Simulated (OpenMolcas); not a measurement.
**Nd⁴⁺: multiconfigurational calculation**

System: Nd⁴⁺.
Method: state-averaged CASSCF, active space 2 electrons in the shell 4f, basis ANO-R3, X2C scalar Hamiltonian, spin-orbit coupling by RASSI with atomic mean-field integrals (OpenMolcas).

**Input file**
```
&GATEWAY
Coord
1

Nd 0.0 0.0 0.0
Basis=ANO-R3
Group=XYZ
NoMove
AngMom=0.0 0.0 0.0
AMFI
&SEWARD
&RASSCF
FileOrb=start.orb
Symmetry=1
Spin=3
nActEl=2 0 0
Inactive=15 12
Ras2=0 7
CIRoot=21 21 1
SDav=21
CIMx=300
Iter=120 100
PrWF=0.3
OrbListing=Nothing
MaxOrb=0
Atom
>>> COPY $Project.JobIph JOB001
&RASSCF
FileOrb=start.orb
Symmetry=1
Spin=1
nActEl=2 0 0
Inactive=15 12
Ras2=0 7
CIRoot=28 28 1
SDav=28
CIMx=300
Iter=120 100
PrWF=0.3
OrbListing=Nothing
MaxOrb=0
Atom
CIOnly
>>> COPY $Project.JobIph JOB002
&RASSI
NrOfJobIphs=2 21 27
1 2 3 4 5 6 7 8 9 10 11 12 13 14 15 16 17 18 19 20 21
1 2 3 4 5 6 7 8 9 10 11 12 13 14 15 16 17 18 19 20 21 22 23 24 25 26 27
IphNames
JOB001
JOB002
EJob
SpinOrbit
DIPRint=1.0
SOCoupling=1000.0
Subsets=2
MEES
Property=10
'ANGMOM' 1 'ANGMOM' 2 'ANGMOM' 3 'MLTPL  1' 1 'MLTPL  1' 2 'MLTPL  1' 3
'AMFI' 1 'AMFI' 2 'AMFI' 3 'MLTPL  2' 6
SOProperty=3
'ANGMOM' 1 'ANGMOM' 2 'ANGMOM' 3
```

The file start.orb holds starting orbitals from an earlier step. A driver script formed the levels outside the program, from RASSI's spin-orbit matrix and the active-space energies, averaged over the components of each term or state.

Command:
```bash
OMP_NUM_THREADS=1 MOLCAS_MEM=2252 MOLCAS_PROJECT=a pymolcas a.inp > a.log  # once for each step of the input, in one work folder
```

**Output (extracts)**
```
--- SEWARD ---
Basis set label: ND.ANO-R...9S8P5D5F3G1H.

      Electronic valence basis set:
      ------------------
      Associated Effective Charge  60.000000 au
      Associated Actual Charge     60.000000 au
      Nuclear Model: Finite nucleus - Gaussian distribution
        Gaussian exponent, Xi/bohr**(-2):  1.72717E+08

      Shell  nPrim  nBasis  Cartesian Spherical Contaminant
         s      25       9        X
         p      19       8        X
         d      12       5                 X
         f      10       5                 X
         g       5       3                 X
         h       4       1                 X
                  Relativistic X2C integrals
                  Atomic mean-field integrals
--- RASSCF ---
Wave function specifications:
      -----------------------------

      Number of closed shell electrons          54
      Number of electrons in active shells       2
      Max number of holes in RAS1 space          0
      Max nr of electrons in RAS3 space          0
      Number of inactive orbitals               27
      Number of active orbitals                  7
      Number of secondary orbitals              97
      Spin quantum number                      1.0
      State symmetry                             1
Orbital specifications:
      -----------------------

      Symmetry species                           1   2
                                                ag  au
      Frozen orbitals                            0   0
      Inactive orbitals                         15  12
      Active orbitals                            0   7
      RAS1 orbitals                              0   0
      RAS2 orbitals                              0   7
      RAS3 orbitals                              0   0
      Secondary orbitals                        46  51
      Deleted orbitals                           0   0
      Number of basis functions                 61  70
      Number of CSFs                            21
      Number of root(s) required                21
      Iter CI   SX   CI       RASSCF       Energy    max ROT     max BLB   max BLB  Level Ln srch  Step   QN
          iter iter root      energy       change     param      element    value   shift minimum  type update
 Nr of preliminary CI iterations:   1
      Total energies have been shifted. Add                -9000.00 au
        1   1   11    0  -616.53648105    0.00E+00  -1.58E-01*  11  21 2  4.67E-01*  0.00   0.00    SX    NO
        2   1   12    0  -616.90759044   -3.71E-01* -8.17E-02   13  33 1 -2.16E-01*  0.00   0.00    SX    NO
        3   1   12    0  -616.94185110   -3.43E-02*  6.39E-02   14  34 1  1.12E-01*  0.00   0.00    SX    NO
        4   1   11    0  -616.95188313   -1.00E-02*  4.72E-02   12  32 1 -6.57E-02*  0.00   0.00    SX    NO
        5   1   11    0  -616.95501920   -3.14E-03* -1.77E-02   14  34 1  4.15E-02*  0.00   0.59    LS   YES
        6   1    9    0  -616.95824282   -3.22E-03* -4.52E-03   18  37 2  1.71E-03*  0.00   1.11    QN   YES
        7   1    9    0  -616.95829778   -5.50E-05*  1.38E-03   13  33 1  1.25E-03*  0.00   0.74    QN   YES
        8   1    8    0  -616.95830815   -1.04E-05* -3.29E-04   15  18 1 -1.77E-04*  0.00   0.90    QN   YES
        9   1    7    0  -616.95830848   -3.32E-07*  7.58E-05   16  49 2 -4.57E-05   0.00   0.77    QN   YES
       10   1    6    0  -616.95830852   -4.34E-08*  5.39E-06   12  32 1  1.31E-05   0.00   0.96    QN   YES
       11   1    4    0  -616.95830852   -3.26E-10  -7.11E-07   15  18 1 -1.57E-06   0.00   0.90    QN   YES
      Convergence after 11 iterations
       12   1    4    0  -616.95830852    1.82E-12  -7.11E-07   15  18 1 -9.85E-08   0.00   0.90    QN   YES
      Natural orbitals and occupation numbers for root  1
      sym 2:   0.600112  -0.000000   0.600112   0.373020   0.026868   0.373020   0.026868
      Natural orbitals and occupation numbers for root  2
      sym 2:   0.009262   0.562945   0.427794   0.009262  -0.000000   0.562945   0.427794
      Natural orbitals and occupation numbers for root  3
      sym 2:  -0.000000   0.318607   0.318607   0.629090   0.052303   0.052303   0.629090
::    RASSCF root number  1 Total energy:  -9616.98892052
::    RASSCF root number  2 Total energy:  -9616.98892052
::    RASSCF root number  3 Total energy:  -9616.98892052
::    RASSCF root number  4 Total energy:  -9616.98892052
::    RASSCF root number  5 Total energy:  -9616.98892052
::    RASSCF root number  6 Total energy:  -9616.98892052
::    RASSCF root number  7 Total energy:  -9616.98892052
::    RASSCF root number  8 Total energy:  -9616.98892052
::    RASSCF root number  9 Total energy:  -9616.98892052
::    RASSCF root number 10 Total energy:  -9616.98892052
::    RASSCF root number 11 Total energy:  -9616.98892052
::    RASSCF root number 12 Total energy:  -9616.95830852
::    RASSCF root number 13 Total energy:  -9616.95830852
::    RASSCF root number 14 Total energy:  -9616.95830852
::    RASSCF root number 15 Total energy:  -9616.95830852
::    RASSCF root number 16 Total energy:  -9616.95830852
::    RASSCF root number 17 Total energy:  -9616.95830852
::    RASSCF root number 18 Total energy:  -9616.95830852
::    RASSCF root number 19 Total energy:  -9616.84606454
::    RASSCF root number 20 Total energy:  -9616.84606454
::    RASSCF root number 21 Total energy:  -9616.84606454
--- RASSCF ---
Wave function specifications:
      -----------------------------

      Number of closed shell electrons          54
      Number of electrons in active shells       2
      Max number of holes in RAS1 space          0
      Max nr of electrons in RAS3 space          0
      Number of inactive orbitals               27
      Number of active orbitals                  7
      Number of secondary orbitals              97
      Spin quantum number                      0.0
      State symmetry                             1
Orbital specifications:
      -----------------------

      Symmetry species                           1   2
                                                ag  au
      Frozen orbitals                            0   0
      Inactive orbitals                         15  12
      Active orbitals                            0   7
      RAS1 orbitals                              0   0
      RAS2 orbitals                              0   7
      RAS3 orbitals                              0   0
      Secondary orbitals                        46  51
      Deleted orbitals                           0   0
      Number of basis functions                 61  70
      Number of CSFs                            28
      Number of root(s) required                28
      Iter CI   SX   CI       RASSCF       Energy    max ROT     max BLB   max BLB  Level Ln srch  Step   QN
          iter iter root      energy       change     param      element    value   shift minimum  type update
 Nr of preliminary CI iterations:   1
        1   1    0    0 -9616.88597594    0.00E+00   0.00E+00   14  33 2 -5.17E-03*  0.00   0.00    SX    NO
      Natural orbitals and occupation numbers for root  1
      sym 2:   0.154264   0.157370   0.002169   0.875074   0.704707   0.063647   0.042769
      Natural orbitals and occupation numbers for root  2
      sym 2:   0.669965   0.005583   0.039938   0.016892   0.729492   0.380347   0.157782
      Natural orbitals and occupation numbers for root  3
      sym 2:   0.875907   0.057540   0.283589   0.250064   0.396189   0.043503   0.093208
::    RASSCF root number  1 Total energy:  -9616.95370229
::    RASSCF root number  2 Total energy:  -9616.95370229
::    RASSCF root number  3 Total energy:  -9616.95370229
::    RASSCF root number  4 Total energy:  -9616.95370229
::    RASSCF root number  5 Total energy:  -9616.95370229
::    RASSCF root number  6 Total energy:  -9616.95370229
::    RASSCF root number  7 Total energy:  -9616.95370229
::    RASSCF root number  8 Total energy:  -9616.95370229
::    RASSCF root number  9 Total energy:  -9616.95370229
::    RASSCF root number 10 Total energy:  -9616.88073509
::    RASSCF root number 11 Total energy:  -9616.88073509
::    RASSCF root number 12 Total energy:  -9616.88073509
::    RASSCF root number 13 Total energy:  -9616.88073509
::    RASSCF root number 14 Total energy:  -9616.88073509
::    RASSCF root number 15 Total energy:  -9616.85779632
::    RASSCF root number 16 Total energy:  -9616.85779632
::    RASSCF root number 17 Total energy:  -9616.85779632
::    RASSCF root number 18 Total energy:  -9616.85779632
::    RASSCF root number 19 Total energy:  -9616.85779632
::    RASSCF root number 20 Total energy:  -9616.85779632
::    RASSCF root number 21 Total energy:  -9616.85779632
::    RASSCF root number 22 Total energy:  -9616.85779632
::    RASSCF root number 23 Total energy:  -9616.85779632
::    RASSCF root number 24 Total energy:  -9616.85779632
::    RASSCF root number 25 Total energy:  -9616.85779632
::    RASSCF root number 26 Total energy:  -9616.85779632
::    RASSCF root number 27 Total energy:  -9616.85779632
::    RASSCF root number 28 Total energy:  -9616.66897821
--- RASSI ---
SPIN-FREE ENERGIES:
  (Shifted by EMIN (a.u.) =      -9616.9889205188)

 SF State       Relative EMIN(au)   Rel lowest level(eV)    D:o, cm**(-1)      L_eff

     1             0.0000000000        0.0000000000              0.0000         5.0
     2             0.0000000000        0.0000000000              0.0000         5.0
     3             0.0000000000        0.0000000000              0.0000         5.0
     4             0.0000000000        0.0000000000              0.0000         5.0
     5             0.0000000000        0.0000000000              0.0000         5.0
     6             0.0000000000        0.0000000000              0.0000         5.0
     7             0.0000000000        0.0000000000              0.0000         5.0
     8             0.0000000000        0.0000000000              0.0000         5.0
     9             0.0000000000        0.0000000000              0.0000         5.0
    10             0.0000000000        0.0000000000              0.0000         5.0
    11             0.0000000000        0.0000000000              0.0000         5.0
    12             0.0306119962        0.8329948524           6718.5566         3.0
    13             0.0306119962        0.8329948524           6718.5566         3.0
    14             0.0306119962        0.8329948524           6718.5566         3.0
    15             0.0306119962        0.8329948524           6718.5566         3.0
    16             0.0306119962        0.8329948524           6718.5566         3.0
    17             0.0306119962        0.8329948524           6718.5566         3.0
    18             0.0306119962        0.8329948524           6718.5566         3.0
    22             0.0352182264        0.9583367618           7729.5073         4.0
    23             0.0352182264        0.9583367618           7729.5073         4.0
    24             0.0352182264        0.9583367618           7729.5073         4.0
    25             0.0352182264        0.9583367618           7729.5073         4.0
    26             0.0352182264        0.9583367618           7729.5073         4.0
    27             0.0352182264        0.9583367618           7729.5073         4.0
    28             0.0352182264        0.9583367618           7729.5073         4.0
    29             0.0352182264        0.9583367618           7729.5073         4.0
    30             0.0352182264        0.9583367618           7729.5073         4.0
    31             0.1081854296        2.9438755110          23743.9573         2.0
    32             0.1081854296        2.9438755110          23743.9573         2.0
    33             0.1081854296        2.9438755110          23743.9573         2.0
    34             0.1081854296        2.9438755110          23743.9573         2.0
    35             0.1081854296        2.9438755110          23743.9573         2.0
    36             0.1311241999        3.5680712501          28778.4354         6.0
    37             0.1311241999        3.5680712501          28778.4354         6.0
    38             0.1311241999        3.5680712501          28778.4354         6.0
    39             0.1311241999        3.5680712501          28778.4354         6.0
    40             0.1311241999        3.5680712501          28778.4354         6.0
    41             0.1311241999        3.5680712501          28778.4354         6.0
    42             0.1311241999        3.5680712501          28778.4354         6.0
    43             0.1311241999        3.5680712501          28778.4354         6.0
Eigenvalues of complex Hamiltonian:
   -----------------------------------
  (Shifted by EMIN (a.u.) =      -9616.9889205188)

 SO State       Relative EMIN(au)   Rel lowest level(eV)    D:o, cm**(-1)     J-value

     1            -0.0158874121        0.0000000000              0.0000         3.2
     2            -0.0158874121        0.0000000000              0.0000         3.0
     3            -0.0158874121        0.0000000000              0.0000         3.2
     4            -0.0158874121        0.0000000000              0.0000         3.0
     5            -0.0158874121        0.0000000000              0.0000         3.1
     6            -0.0158874121        0.0000000000              0.0000         3.5
     7            -0.0158874121        0.0000000000              0.0000         3.1
     8            -0.0158874121        0.0000000000              0.0000         3.1
     9            -0.0158874121        0.0000000000              0.0000         3.4
    10            -0.0023913906        0.3672454534           2962.0343         3.0
    11            -0.0023913906        0.3672454534           2962.0343         4.5
    12            -0.0023913906        0.3672454534           2962.0343         3.7
    13            -0.0023913906        0.3672454534           2962.0343         4.4
    14            -0.0023913906        0.3672454534           2962.0343         4.6
    15            -0.0023913906        0.3672454534           2962.0343         4.2
    16            -0.0023913906        0.3672454534           2962.0343         3.6
    17            -0.0023913906        0.3672454534           2962.0343         4.6
    18            -0.0023913906        0.3672454534           2962.0343         3.2
    19            -0.0023913906        0.3672454534           2962.0343         4.1
    20            -0.0023913906        0.3672454534           2962.0343         3.9
    21             0.0116697099        0.7498674912           6048.0892         5.0
    22             0.0116697099        0.7498674912           6048.0892         4.4
    23             0.0116697099        0.7498674912           6048.0892         4.1
    24             0.0116697099        0.7498674912           6048.0892         5.1
    25             0.0116697099        0.7498674912           6048.0892         3.6
    26             0.0116697099        0.7498674912           6048.0892         5.4
    27             0.0116697099        0.7498674912           6048.0892         4.9
    28             0.0116697099        0.7498674912           6048.0892         4.1
    29             0.0116697099        0.7498674912           6048.0892         5.7
    30             0.0116697099        0.7498674912           6048.0892         5.2
    31             0.0116697099        0.7498674912           6048.0892         5.4
    32             0.0116697099        0.7498674912           6048.0892         4.3
    33             0.0116697099        0.7498674912           6048.0892         5.1
    34             0.0194846849        0.9625237943           7763.2780         1.8
    35             0.0194846849        0.9625237943           7763.2780         1.7
    36             0.0194846849        0.9625237943           7763.2780         1.8
    37             0.0194846849        0.9625237943           7763.2780         1.1
    38             0.0194846849        0.9625237943           7763.2780         1.4
    39             0.0282206056        1.2002403059           9680.5909         2.4
    40             0.0282206056        1.2002403059           9680.5909         2.3
    41             0.0282206056        1.2002403059           9680.5909         2.5
Weights of the five most important spin-orbit-free states for each spin-orbit state.

 SO State  Total energy (au)           Spin-free states, spin, and weights
 -------------------------------------------------------------------------------------------------------
    1        -0.015887      10 1.0  0.2434    8 1.0  0.1754    1 1.0  0.1356   11 1.0  0.1041    7 1.0  0.1032
    2        -0.015887       9 1.0  0.2434    4 1.0  0.1439    3 1.0  0.1152    5 1.0  0.1061    1 1.0  0.0902
    3        -0.015887       2 1.0  0.1512    5 1.0  0.1376    8 1.0  0.1352   11 1.0  0.1225    4 1.0  0.1101
    4        -0.015887       1 1.0  0.1731    7 1.0  0.1411    9 1.0  0.0964    2 1.0  0.0936    4 1.0  0.0800
    5        -0.015887       5 1.0  0.1781    8 1.0  0.1430    6 1.0  0.1186    7 1.0  0.1138    3 1.0  0.1061
    6        -0.015887      11 1.0  0.1901    2 1.0  0.1637   10 1.0  0.1359    4 1.0  0.1196    3 1.0  0.1052
    7        -0.015887       2 1.0  0.1503    9 1.0  0.1207    7 1.0  0.1072   11 1.0  0.1007    5 1.0  0.0933
    8        -0.015887       3 1.0  0.1492    7 1.0  0.1469    9 1.0  0.1439    2 1.0  0.0849   10 1.0  0.0808
    9        -0.015887       6 1.0  0.3504    3 1.0  0.1468    4 1.0  0.1141    7 1.0  0.0751   10 1.0  0.0672
   10        -0.002391       5 1.0  0.2602   11 1.0  0.2366    1 1.0  0.1407   10 1.0  0.1366    3 1.0  0.0910
   11        -0.002391       1 1.0  0.1523    9 1.0  0.1374    5 1.0  0.1251    3 1.0  0.1018   11 1.0  0.0989
   12        -0.002391      10 1.0  0.3155    7 1.0  0.1261    3 1.0  0.1077    1 1.0  0.0877    8 1.0  0.0844
```

**Spin-orbit levels, grouped by J and assigned**

```
Configuration                Level  E (cm⁻¹)  LS purity (%)  Landé g
          4f²                  ³H₄         0             97    0.806
          4f²                  ³H₅     2,962            100    1.033
          4f²                  ³H₆     6,048            100    1.167
          4f²                  ³F₂     7,763             98    0.672
          4f²                  ³F₃     9,681            100    1.084
          4f²  J = 4 (even, mixed)     9,683             51    1.113
          4f²  J = 4 (even, mixed)    13,650             53    1.131
          4f²                  ¹D₂    26,990             92    1.027
          4f²                  ¹I₆    32,330            100    1.000
          4f²                  ³P₀    33,790            100        –
          4f²                  ³P₁    34,320            100    1.501
          4f²                  ³P₂    35,950             94    1.468
```

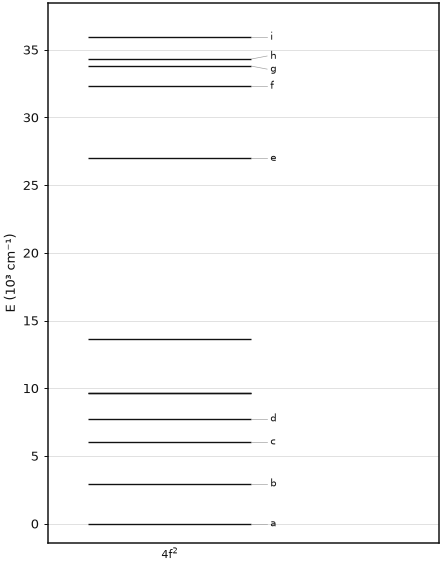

The lowest computed levels of Nd⁴⁺, 9 of them lettered. a: 4f² ³H₄ at 0; b: 4f² ³H₅ at 2,960 cm⁻¹; c: 4f² ³H₆ at 6,050 cm⁻¹; d: 4f² ³F₂ at 7,760 cm⁻¹; e: 4f² ¹D₂ at 27,000 cm⁻¹; f: 4f² ¹I₆ at 32,300 cm⁻¹; g: 4f² ³P₀ at 33,800 cm⁻¹; h: 4f² ³P₁ at 34,300 cm⁻¹; i: 4f² ³P₂ at 35,900 cm⁻¹.

**Key numbers**

- outcome: converged
- lowest level: 4f² ³H₄
- first excited level: 4f² ³H₅, 2,962 cm⁻¹ (measured: 2,834)
- energy of the lowest spin-free term: −9616.98892 hartree
- energy of the lowest spin-orbit level: −9617.00481 hartree
- largest spread among components of a term: 0.0 cm⁻¹
- hardware: 1 thread of Intel Xeon (Granite Rapids), 64 GiB of memory available, shared host
- wall time: 11 s

**Notes**

Against measured levels the run misses widely: 4f2 3P J = 0 comes out at 33,790 cm⁻¹ where 25,051 cm⁻¹ is measured. Without dynamic correlation the splittings between terms come out too large, often by 20 to 50 %. To bear in mind: only configurations of the active space are included.
